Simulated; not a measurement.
**Geometry relaxation of HfGe**

HfGe (P6₃/mmc, 4 atoms in the cell), computed with DFT r2SCAN, scalar-relativistic, plane waves, PAW, no spin polarisation.

The structure was made by swapping elements on the sites of another compound; it need not be a known phase. It belongs to a series of runs on one base structure; here: Si -> Hf on all its sites, cell and atoms relaxed. Figures and captions count atoms from 1; the log counts them from 0 in places.

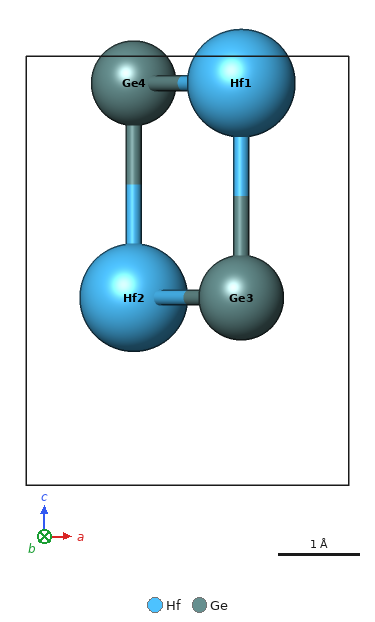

Fig. 1: The input geometry (ball-and-stick view of the cell of the calculation, along the b axis; atoms are numbered from 1 in the order of the input). An atom can appear more than once, as a periodic image. Near neighbours in the periodic cell (some may lie outside the picture): Hf has 5 Ge at 2.66 Å; Ge has 5 Hf at 2.66 Å.

## Input file
```yaml
crystal:
  lattice:
    - [4.6131169303, 0.0, 0.0]
    - [-2.3065584651, 3.9950764523, 0.0]
    - [0.0, 0.0, 5.3117290393]
  atoms:
    - { symbol: Hf, position: [0.6666666667, 0.3333333333, 0.937518645] }
    - { symbol: Hf, position: [0.3333333333, 0.6666666667, 0.437518645] }
    - { symbol: Ge, position: [0.6666666667, 0.3333333333, 0.437480355] }
    - { symbol: Ge, position: [0.3333333333, 0.6666666667, -0.062519645] }
basis:
  ecutwfc: 500
kpoints:
  mp_grid: { grid: [12, 12, 8] }
hamiltonian:
  xc: r2scan
scf:
  occupations: { method: gaussian, width: 0.1 }
output:
  forces: true
  stress: true
  eigenvalues: true
relax:
  adjacent_minimum: "off"
  f_tol: 0.01
  max_steps: 60
  cell: { stress_tol: 0.1 }
```

Launch command:
```bash
dft run input.yaml --threads 1 --pin off --max-ram 2560MiB --backend cpu --events-out ev --progress --plain --runs-dir out
```

## What the program printed
```
Engine: dft, aarch64-unknown-linux-gnu
Pseudopotentials: kind: paw
Pseudopotential: Hf, paw, valence charge 26, recommended cutoff 500 eV (meta_gga), Hf.paw
Pseudopotential: Ge, paw, valence charge 14, recommended cutoff 500 eV (meta_gga), Ge.paw
Functional definition: r2SCAN
  parameter k0 = 0.174
  parameter k1 = 0.065
  parameter a1 = 4.9479
  exchange = r2scan_x(k0 = k0, k1 = k1, a1 = a1)
  correlation = r2scan_c
Crystal: 4 atoms, lattice volume = 97.894 Å³
Basis set: ecut = 500 eV, 2509 PW (Γ), exchange–correlation on 144×144×160 points (64 copies of the dense FFT grid, shifted against one another)
Bands: 48, of which v1, the nominal top of the filled ones, is band 40 counted from 1 (39 counted from 0)
Symmetry: 12 space group operations
Space group: P63mc (ITA 186), of the structure as read, at distance tolerance 4.6e-5 Å
k-points: 95 of 1152 (time reversal used)
Non-local potential: Hf, projectors of the file, l = 0: 3, l = 1: 2, l = 2: 2, l = 3: 3
Non-local potential: Ge, projectors of the file, l = 0: 2, l = 1: 2, l = 2: 3, l = 3: 1
PAW form: soft (Blöchl's): semilocal exchange-correlation on the pseudo side does not see the compensation charge
PAW frozen core: Hf, regenerated for the run's functional (the file was generated under x = pbe(κ = 0.804, μ = 0.2195149727645171), c = pbe(β = 0.06672455060314922))
PAW frozen core: Ge, regenerated for the run's functional (the file was generated under x = pbe(κ = 0.804, μ = 0.2195149727645171), c = pbe(β = 0.06672455060314922))
PAW one-centre angular grid: Hf, 974 points (default); XC on 160 Gauss nodes
PAW one-centre angular grid: Ge, 590 points (default); XC on 160 Gauss nodes
Initial density: superposition of atomic densities (neutral atoms: chi_scale 0, normalization atom), corrected by the library's trained network
Initial wavefunctions: pseudopotential atomic-orbital guess
Functional: x = r2scan, c = r2scan; τ floored in thin density (d = 2e-4 eV/Å³)
SCF iter   1: F=—  HF=-40073.268573 eV  |F-HF|=—  |Δ(HF+E_count)|=         —  Δρ=7.29e-3  dr2=5.54e-2  dr2_τ=6.80e-2  ethr=1.77e-3  ⟨swp⟩=5.7  Hψ=14188  notcnv=0
preconditioner: auto → Kerker (q_TF=auto, 2.638 Å⁻¹)  [metal: Δε(μ)=0.026 eV  Ē_g=19.965 eV  σ=0.100 eV  W_gap=0.14  n_scr=22 (ndim 8)  ℏωp=32.7 eV  f_vac=0.115  D(μ)=0.60/eV (n_scr^D=0)]
SCF iter   2: F=—  HF=-40073.269845 eV  |F-HF|=—  |Δ(HF+E_count)|=   1.27e-3  Δρ=4.01e-3  dr2=2.52e-2  dr2_τ=1.70e-3  ethr=6.93e-5  ⟨swp⟩=2.0  Hψ=9621  notcnv=0  defer=259
SCF iter   3: F=—  HF=-40073.267018 eV  |F-HF|=—  |Δ(HF+E_count)|=   2.83e-3  Δρ=2.76e-3  dr2=1.11e-2  dr2_τ=3.71e-4  ethr=3.14e-5  ⟨swp⟩=2.0  Hψ=6351  notcnv=0  defer=259
SCF iter   4: F=—  HF=-40073.267044 eV  |F-HF|=—  |Δ(HF+E_count)|=   2.60e-5  Δρ=1.55e-3  dr2=3.52e-3  dr2_τ=7.58e-5  ethr=1.39e-5  ⟨swp⟩=2.0  Hψ=7284  notcnv=0  defer=259
SCF iter   5: F=—  HF=-40073.265755 eV  |F-HF|=—  |Δ(HF+E_count)|=   1.29e-3  Δρ=3.68e-4  dr2=2.12e-4  dr2_τ=4.80e-6  ethr=4.40e-6  ⟨swp⟩=2.0  Hψ=7342  notcnv=0  defer=259
SCF iter   6: F=—  HF=-40073.265731 eV  |F-HF|=—  |Δ(HF+E_count)|=   2.41e-5  Δρ=1.19e-4  dr2=2.70e-5  dr2_τ=1.08e-6  ethr=2.65e-7  ⟨swp⟩=2.0  Hψ=7520  notcnv=0  defer=259
SCF iter   7: F=—  HF=-40073.265734 eV  |F-HF|=—  |Δ(HF+E_count)|=   3.49e-6  Δρ=3.61e-5  dr2=3.56e-6  dr2_τ=6.31e-8  ethr=3.38e-8  ⟨swp⟩=2.0  Hψ=5067  notcnv=0  defer=259
SCF iter   8: F=—  HF=-40073.265734 eV  |F-HF|=—  |Δ(HF+E_count)|=   3.94e-8  Δρ=1.56e-5  dr2=5.45e-7  dr2_τ=3.82e-8  ethr=4.45e-9  ⟨swp⟩=2.0  Hψ=8101  notcnv=0  defer=259
SCF iter   9: F=-40073.265734 eV  HF=-40073.265734 eV  |F-HF|=1.75e-10  |Δ(HF+E_count)|=   1.34e-7  Δρ=6.04e-6  dr2=5.11e-8  dr2_τ=1.21e-9  ethr=1.25e-10  ⟨swp⟩=7.8  Hψ=20841  notcnv=0
SCF 1 converged in 9 iterations: F = -40073.265734 eV  dr2 = 5.11e-8
  greatest PAW one-centre occupation: 0.998 electrons in one spin orbital (limit 2), on the Hf atom at site 1 (counted from 0), in its partial waves of l = 3
relax step   1: F+E_penalty+E_count = -40073.26573415 eV  Δ(F+E_penalty+E_count) = +0.000e0 eV  max|allowed force component| = 1.683e-3 eV/Å  Δτ_max = 0.0000 Å  P = -0.017 GPa  Ω = 97.894 Å³  (9 SCF iters, dr2 threshold 1.00e-7 eV, accepted)
Crystal: 4 atoms, lattice volume = 97.873 Å³
Initial density: handed on by an earlier stage of this run
Initial wavefunctions: those handed on with the density
iter 1 solved again at ethr=2.30e-8 eV; its pass at ethr=3.10e-3 eV (dr2=1.84e-5 eV) is discarded
SCF iter   1: F=—  HF=-40073.265731 eV  |F-HF|=—  |Δ(HF+E_count)|=         —  Δρ=1.28e-4  dr2=2.15e-5  dr2_τ=2.93e-5  ethr=2.30e-8  ⟨swp⟩=2.9  Hψ=18729  notcnv=0
preconditioner: auto → Kerker (q_TF=auto, 2.638 Å⁻¹)  [metal: Δε(μ)=0.015 eV  Ē_g=19.740 eV  σ=0.100 eV  W_gap=0.08  n_scr=22 (ndim 8)  ℏωp=32.7 eV  f_vac=0.117  D(μ)=0.60/eV (n_scr^D=0)]
SCF iter   2: F=—  HF=-40073.265747 eV  |F-HF|=—  |Δ(HF+E_count)|=   1.62e-5  Δρ=7.10e-5  dr2=7.44e-6  dr2_τ=1.50e-7  ethr=2.30e-8  ⟨swp⟩=2.0  Hψ=8311  notcnv=0
SCF iter   3: F=—  HF=-40073.265745 eV  |F-HF|=—  |Δ(HF+E_count)|=   2.08e-6  Δρ=2.11e-5  dr2=7.84e-7  dr2_τ=3.83e-8  ethr=9.29e-9  ⟨swp⟩=2.0  Hψ=5281  notcnv=0
SCF iter   4: F=—  HF=-40073.265745 eV  |F-HF|=—  |Δ(HF+E_count)|=   4.80e-8  Δρ=8.20e-6  dr2=1.12e-7  dr2_τ=1.43e-9  ethr=9.80e-10  ⟨swp⟩=2.0  Hψ=7424  notcnv=0
SCF iter   5: F=-40073.265745 eV  HF=-40073.265745 eV  |F-HF|=1.51e-8  |Δ(HF+E_count)|=   1.77e-8  Δρ=4.42e-6  dr2=2.58e-8  dr2_τ=4.40e-10  ethr=3.56e-11  ⟨swp⟩=4.4  Hψ=16398  notcnv=0
SCF 2 converged in 5 iterations: F = -40073.265745 eV  dr2 = 2.58e-8
  greatest PAW one-centre occupation: 0.998 electrons in one spin orbital (limit 2), on the Hf atom at site 0 (counted from 0), in its partial waves of l = 3
relax step   2: F+E_penalty+E_count = -40073.26574519 eV  Δ(F+E_penalty+E_count) = -1.104e-5 eV  max|allowed force component| = 5.280e-4 eV/Å  Δτ_max = 0.0001 Å  P = +0.020 GPa  Ω = 97.873 Å³  energy of the carried Pulay correction = +3.685e-6 eV  (5 SCF iters, dr2 threshold 2.85e-8 eV, accepted)
Initial wavefunctions: pseudopotential atomic-orbital guess (no wavefunctions were taken with the density)
iter 1 solved again at ethr=8.06e-8 eV; its pass at ethr=3.10e-3 eV (dr2=6.45e-5 eV) is discarded
SCF iter   1: F=—  HF=-40073.265749 eV  |F-HF|=—  |Δ(HF+E_count)|=         —  Δρ=4.46e-6  dr2=2.40e-8  dr2_τ=6.60e-10  ethr=8.06e-8  ⟨swp⟩=3.6  Hψ=27175  notcnv=0
SCF iter   2: F=—  HF=-40073.265745 eV  |F-HF|=—  |Δ(HF+E_count)|=   4.37e-6  Δρ=2.82e-6  dr2=1.66e-8  dr2_τ=1.01e-10  ethr=3.00e-11  ⟨swp⟩=2.9  Hψ=8585  notcnv=0
SCF iter   3: F=—  HF=-40073.265745 eV  |F-HF|=—  |Δ(HF+E_count)|=  9.09e-10  Δρ=2.05e-6  dr2=9.98e-9  dr2_τ=3.90e-11  ethr=2.08e-11  ⟨swp⟩=1.0  Hψ=4560  notcnv=0
SCF iter   4: F=—  HF=-40073.265745 eV  |F-HF|=—  |Δ(HF+E_count)|=   1.66e-9  Δρ=5.81e-7  dr2=5.88e-10  dr2_τ=4.06e-12  ethr=1.25e-11  ⟨swp⟩=2.0  Hψ=5321  notcnv=0
SCF iter   5: F=—  HF=-40073.265745 eV  |F-HF|=—  |Δ(HF+E_count)|=  5.82e-11  Δρ=2.79e-7  dr2=7.88e-11  dr2_τ=1.32e-11  ethr=1.00e-12  ⟨swp⟩=3.2  Hψ=19600  notcnv=0
SCF iter   6: F=-40073.265745 eV  HF=-40073.265745 eV  |F-HF|=1.46e-11  |Δ(HF+E_count)|=  7.28e-11  Δρ=8.06e-8  dr2=5.73e-12  dr2_τ=5.37e-13  ethr=1.00e-12  ⟨swp⟩=4.0  Hψ=16202  notcnv=0
SCF 3 converged in 6 iterations: F = -40073.265745 eV  dr2 = 5.73e-12
relax step   3: F+E_penalty+E_count = -40073.26574486 eV  Δ(F+E_penalty+E_count) = +3.298e-7 eV  max|allowed force component| = 5.296e-4 eV/Å  Δτ_max = 0.0000 Å  P = +0.020 GPa  Ω = 97.873 Å³  stress off target by 8.31e-2 GPa  SCF on the basis re-selected at this cell (its energy is not comparable with the rows above)  (6 SCF iters)
```

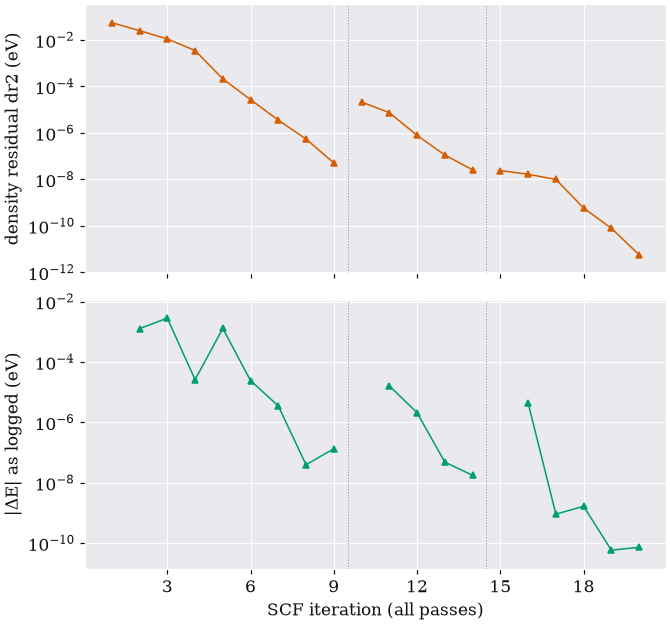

Fig. 2: Convergence of the self-consistent field: density residual dr2 and size of the energy change against the SCF iteration. The dotted lines part the SCF passes of the relaxation: geometry steps, rejected trials and re-solves on a re-selected basis. The passes take 9, 5 and 6 iterations.

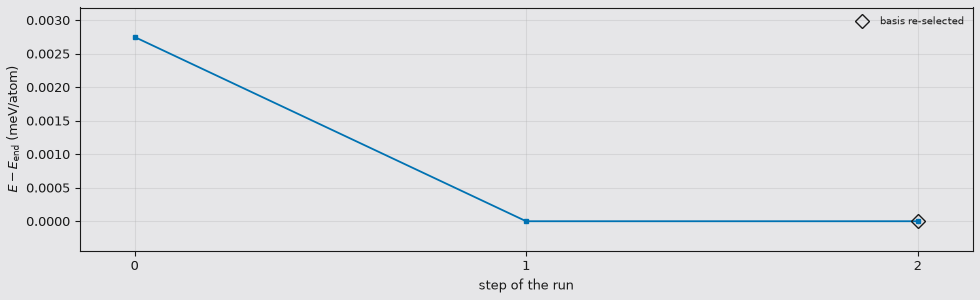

Fig. 3: Progress of the relaxation, step by step (the first geometry is step 0 here and step 1 in the log). Over 1 geometry step the energy falls by next to nothing (0.0 meV per atom). The largest force component goes from 0.0017 to 0.00053 eV/Å. Pressure: −0.02 GPa at the start and 0.02 GPa at the end. The atoms keep their places relative to the cell (all moves are under 0.005 Å). The space group stays P6_3/mmc (No. 194). A last SCF at the same geometry on a re-selected plane-wave basis shifts the energy by next to nothing (0.0 meV per atom). (Atoms are counted from 1 in the order of the input.)

```
basis re-selected at this cell: Δ(F+E_penalty+E_count) = +3.298e-7 eV, ΔP = -0.000 GPa vs the last step (what re-selecting the basis moved, of the pressure what is left beyond the Pulay correction that the steps carried, after the strain that the cell walked since its last selection, with what the two solves' SCF thresholds leave and, on support functions, any second-order correction that the steps lacked; it is no measure of the basis error at this ecutwfc). This SCF's stress stands 8.31e-2 GPa from its target on what of the cell is left free (relax.cell.stress_tol is 1.00e-1 GPa) and its largest allowed force component is 5.30e-4 eV/Å (relax.f_tol is 1.00e-2 eV/Å): within both
SCF converged after 6 iterations
Free energy (F): -40073.265745 eV
Harris-Foulkes:  -40073.265745 eV  (|F-HF|=1.46e-11)
Internal energy: -40073.262763 eV  (E = F + TS)
E sigma→0 (E₀):  -40073.264254 eV
Entropy (-TS):   -0.002982 eV (-0.746 meV/atom)
Fermi energy:    12.257025 eV
--- Per-component energies (eV) ---
  E_band       = -552.034126
  E_kinetic    = 1068.083003
  E_local      = -17546.368791  (includes V_loc(G=0)·N_el)
  E_nonlocal   = -1658.956164
  E_hartree    = 8035.773985
  E_xc         = -704.742363
  E_vxc        = -722.000581  (∫ρ·V_xc dr)
  E_paw        = -17968.375645  (= ΣΔE_a)
  E_vpaw       = 2199.095481  (= ΣTr[D̂ρ^β])
  E_aug_tail   = 0.000036  (compensation charges beyond the density's cutoff)
  E_vtau       = 36.565008  (kinetic-family band-sum trace: ∫τ·v_τ [+ j·A + Jᵃ·Aᵃ] dr)
  E_ewald      = -11297.148336
  E_core_change = -1.528488  (= ΣΔE_core)
  E_smearing   = -0.002982  (= −TS)
  E_closure    = 0.000000  (closes the sum)
  Σ components = -40073.265745   (vs F -40073.265745, Δ=0.00e0)
--- Forces (eV/Å), atoms counted from 1 ---
  atom   1  Hf     0.00000000     0.00000000     0.00052957
  atom   2  Hf    -0.00000000    -0.00000000     0.00052957
  atom   3  Ge     0.00000000     0.00000000    -0.00052963
  atom   4  Ge     0.00000000    -0.00000000    -0.00052963
  max |Σ_I F_I| component: 1.21e-7 eV/Å
--- Stress (GPa, compression-positive) ---
       -0.011668       0.000000      -0.000000
       -0.000000      -0.011668       0.000000
       -0.000000       0.000000       0.083071
  P = ⅓ Tr σ = 0.0199 GPa (0.199 kbar)
--- Band table (eV; the first three rows and the last of 95) ---
  k-point 0: bands = ["-51.8359", "-51.8296", "-19.9263", "-19.9263", "-19.8781", "-19.8781", "-19.7845", "-19.6674", "-11.7491", "-11.7449", "-11.7188", "-11.7188", "-11.7182", "-11.7182", "-11.7090", "-11.7090", "-11.6924", "-11.6924", "-0.3649", "-0.3526", "-0.3358", "-0.3329", "-0.2760", "-0.2760", "-0.2743", "-0.2743", "-0.2305", "-0.2305", "-0.2304", "-0.2304", "-0.2268", "-0.2132", "1.8393", "4.0543", "9.8726", "10.0870", "10.0870", "10.5234", "10.5234", "12.7609", "12.7609", "13.7117", "14.9974", "15.3085", "15.3085", "15.5723", "17.1655", "17.8218"]
  k-point 1: bands = ["-51.8356", "-51.8298", "-19.9245", "-19.9245", "-19.8800", "-19.8800", "-19.7821", "-19.6740", "-11.7451", "-11.7413", "-11.7188", "-11.7188", "-11.7183", "-11.7183", "-11.7080", "-11.7080", "-11.6927", "-11.6927", "-0.3641", "-0.3529", "-0.3357", "-0.3330", "-0.2760", "-0.2760", "-0.2745", "-0.2745", "-0.2301", "-0.2301", "-0.2300", "-0.2300", "-0.2269", "-0.2141", "1.9426", "4.0404", "9.6356", "10.0500", "10.0500", "10.4110", "10.4110", "12.9920", "12.9920", "13.0236", "14.9320", "15.4079", "15.4079", "16.0077", "17.7409", "17.7409"]
  k-point 2: bands = ["-51.8349", "-51.8305", "-19.9194", "-19.9194", "-19.8854", "-19.8854", "-19.7743", "-19.6917", "-11.7356", "-11.7329", "-11.7188", "-11.7188", "-11.7184", "-11.7184", "-11.7056", "-11.7056", "-11.6939", "-11.6939", "-0.3621", "-0.3538", "-0.3354", "-0.3333", "-0.2761", "-0.2761", "-0.2749", "-0.2749", "-0.2293", "-0.2293", "-0.2292", "-0.2292", "-0.2266", "-0.2167", "2.2405", "3.9468", "9.2449", "9.9675", "9.9675", "10.1879", "10.1879", "11.7176", "13.5583", "13.5583", "15.0997", "15.5869", "15.5869", "16.6827", "17.5911", "17.5911"]
  k-point 94: bands = ["-51.8325", "-51.8325", "-19.9265", "-19.9265", "-19.9069", "-19.9069", "-19.7245", "-19.7245", "-11.7329", "-11.7329", "-11.7302", "-11.7302", "-11.7148", "-11.7148", "-11.6995", "-11.6995", "-11.6976", "-11.6976", "-0.3428", "-0.3428", "-0.3366", "-0.3366", "-0.2756", "-0.2756", "-0.2749", "-0.2749", "-0.2394", "-0.2394", "-0.2301", "-0.2301", "-0.2163", "-0.2163", "4.2080", "4.2080", "7.8595", "7.8595", "9.9884", "9.9884", "11.0258", "11.0258", "13.1878", "13.1878", "15.2889", "15.2889", "15.8737", "15.8737", "15.9864", "15.9864"]
--- Relaxed structure (2 steps of the walk, 2 accepted, 1 SCFs on fresh bases) ---
  F+E_penalty+E_count = -40073.26574486 eV   max|allowed force component| = 5.296e-4 eV/Å   (the final SCF, on the basis selected at the relaxed cell)
  cell:  # Å, volume = 97.8734 Å³
    - [4.614153610516721, -2.8873845507378092e-11, 1.2851639441902872e-34]
    - [-2.3070768052333546, 3.995974243685606, -1.1990742839347353e-34]
    - [1.4797896402171064e-34, -7.398948201085532e-35, 5.3082317222500395]
  atoms:
    - { symbol: Hf, position: [0.6666666666666666, 0.33333333333333326, 0.9374935364771595] }
    - { symbol: Hf, position: [0.33333333333333326, 0.6666666666666665, 0.4374935364771595] }
    - { symbol: Ge, position: [0.6666666666666666, 0.33333333333333326, 0.43750546352284053] }
    - { symbol: Ge, position: [0.33333333333333326, 0.6666666666666665, -0.06249453647715943] }
```

## Trajectory as extended XYZ (Å, eV, eV/Å), 3 frames, from step=1 to step=3
```
4
Lattice="4.6131 0.0000 0.0000 -2.3066 3.9951 0.0000 0.0000 0.0000 5.3117" Properties=species:S:1:pos:R:3:forces:R:3 step=1 energy=-40073.26573 pressure_GPa=-0.02
Hf    2.3066    1.3317    4.9798    0.0000   0.0000  -0.0017
Hf    0.0000    2.6634    2.3240    0.0000   0.0000  -0.0017
Ge    2.3066    1.3317    2.3238    0.0000   0.0000   0.0017
Ge    0.0000    2.6634   -0.3321    0.0000   0.0000   0.0017
4
Lattice="4.6142 0.0000 0.0000 -2.3071 3.9960 0.0000 0.0000 0.0000 5.3082" Properties=species:S:1:pos:R:3:forces:R:3 step=2 energy=-40073.26574 pressure_GPa=0.02
Hf    2.3071    1.3320    4.9764    0.0000   0.0000   0.0005
Hf    0.0000    2.6640    2.3223    0.0000   0.0000   0.0005
Ge    2.3071    1.3320    2.3224    0.0000   0.0000  -0.0005
Ge    0.0000    2.6640   -0.3317    0.0000   0.0000  -0.0005
4
Lattice="4.6142 0.0000 0.0000 -2.3071 3.9960 0.0000 0.0000 0.0000 5.3082" Properties=species:S:1:pos:R:3:forces:R:3 step=3 energy=-40073.26574 pressure_GPa=0.02
Hf    2.3071    1.3320    4.9764    0.0000   0.0000   0.0005
Hf    0.0000    2.6640    2.3223    0.0000   0.0000   0.0005
Ge    2.3071    1.3320    2.3224    0.0000   0.0000  -0.0005
Ge    0.0000    2.6640   -0.3317    0.0000   0.0000  -0.0005
```

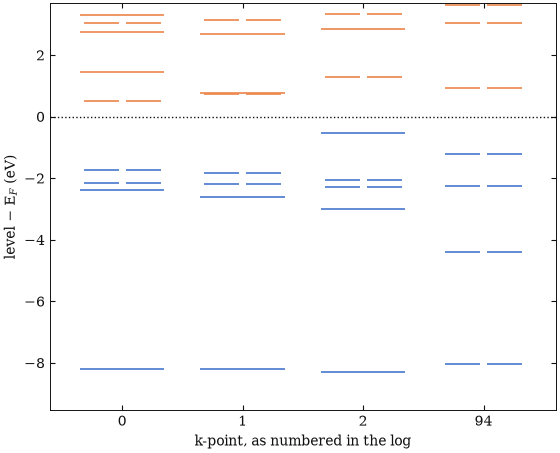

Fig. 4: Kohn–Sham levels near the Fermi level (dotted) at the few k-points that the log prints; levels within 0.02 eV of each other stand side by side. The system is metallic on the full mesh.

## Summary

| quantity | value |
| --- | --- |
| outcome | converged |
| space group (tolerance 0.01 Å) | P6₃/mmc (194) |
| electrons treated | 80 |
| free energy | −40073.2657 eV |
| Fermi energy | 12.257 eV |
| gap on the k-point mesh | none (metallic) |
| pressure | 0.02 GPa |
| final volume | 97.87 Å³ |
| largest force (length of the vector) at the end | 0.001 eV/Å |
| final cell | a = 4.614 Å, b = 4.614 Å, c = 5.308 Å, α = 90.00°, β = 90.00°, γ = 120.00° |
| hardware | 1 thread of Arm Neoverse V1, 24 GiB of memory available, shared host |
| wall time | 5.8 min |
| peak memory | 0.8 GiB |

Spin–orbit coupling is left out, which matters for Hf.
